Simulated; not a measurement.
# Formation energy of Cl_i in YWClO₄

A Cl interstitial, placed in a void with 6 neighbours (Cl_i) in YWClO₄ (C2/m), in a supercell of 56 atoms, by r²SCAN, at geometries from PBEsol. Formation energies are given with chemical potentials of the pure elements. For Cl this is the Cl-rich limit, where the defect costs the least; other conditions shift all charge states alike. The solid line is the lowest formation energy, dotted lines continue each charge state, and the slope is the charge.

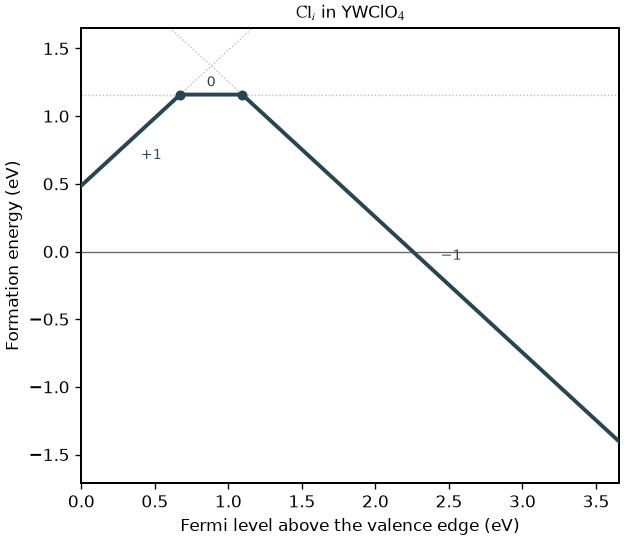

**Where is the level ε(0/−1)?** 1.09 eV above the valence edge, which is 2.56 eV below the conduction edge.

**Does it act as a donor or an acceptor when the Fermi level is in the middle of the gap?** As an acceptor: it is negatively charged.

Where a line runs below zero the crystal would take up the defect until the Fermi level has moved. Charge states from +1 to −1 were run. Only this site was run; in some charge states another one may be lower. The corrections for finite cell size reach 0.42 eV. The gap is 3.66 eV in r²SCAN, as a rule still less than the measured one. The host's structure is taken as given; whether YWClO₄ has it at room conditions isn't tested.

Unless a measurement is named, the values are calculated.

Measured cost of this study's runs, whether or not they are used above, all on 4 threads of Arm Neoverse V1, shared host:

| run | level | formula | atoms | charge | k-mesh | cutoff | wall time |
| --- | --- | --- | --- | --- | --- | --- | --- |
| SCF | r2SCAN | Y8W8Cl9O32 | 57 | -1 | 1×1×1 | 500 eV | 47 s |
| SCF and fields at the nuclei | r2SCAN, spin-polarised | Y8W8Cl9O32 | 57 | 0 | 1×1×1 | 500 eV | 2.3 min |
| SCF | r2SCAN | Y8W8Cl9O32 | 57 | +1 | 1×1×1 | 500 eV | 49 s |
| SCF | r2SCAN | YWClO4 | 28 | 0 | 1×1×2 | 500 eV | 13 s |
| SCF and bands | r2SCAN | YWClO4 | 14 | 0 | 5×5×4 | 500 eV | 2.1 min |
| place-levels (post-processing) | r2SCAN | Y8W8Cl9O32 | 57 | 0 | – | – | 0.23 s |

Each time is that of one step. Some steps read the files of earlier runs, which need not all be listed here.
